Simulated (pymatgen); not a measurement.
# Site occupancy in a powder pattern: Te for S in BaS

BaS in the cubic space group Fm3̄m, with a = 6.388 Å. Kinematic patterns for Cu Kα₁ radiation (1.5406 Å), with 5 %, 10 % and 20 % of the S atoms replaced at random by Te. Each pattern is scaled to its strongest line.

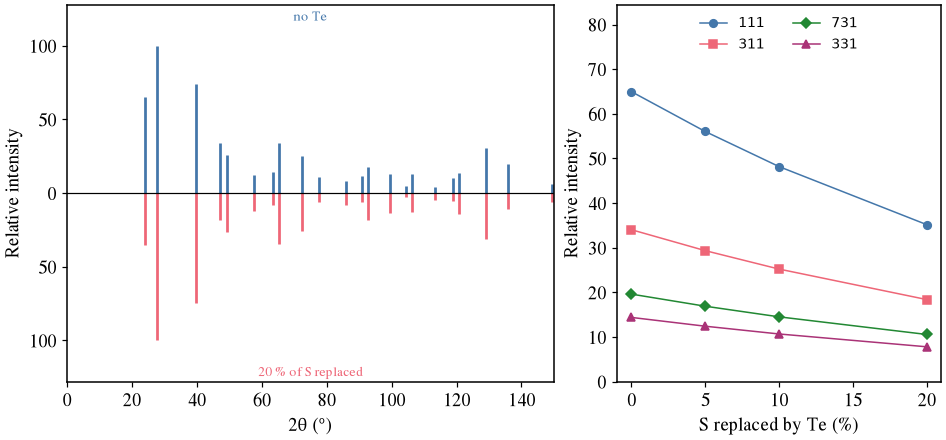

(111) at 24.11° changes most, from 65 % of the strongest line to 35 %. Te has 52 electrons, S 16, so the site scatters X-rays more strongly, and lines in which it adds to or cancels the other atoms grow or fade. The cell was kept fixed, so the lines stay where they are; in a real solid solution the lattice constants would change too and shift them.

Values given without a source come from calculations.

What the underlying runs cost (pymatgen, X-ray powder pattern, BaS): 3 runs, 1 to 1.1 s each, on 1 thread of AMD EPYC 9R45 (Zen 5), shared host.
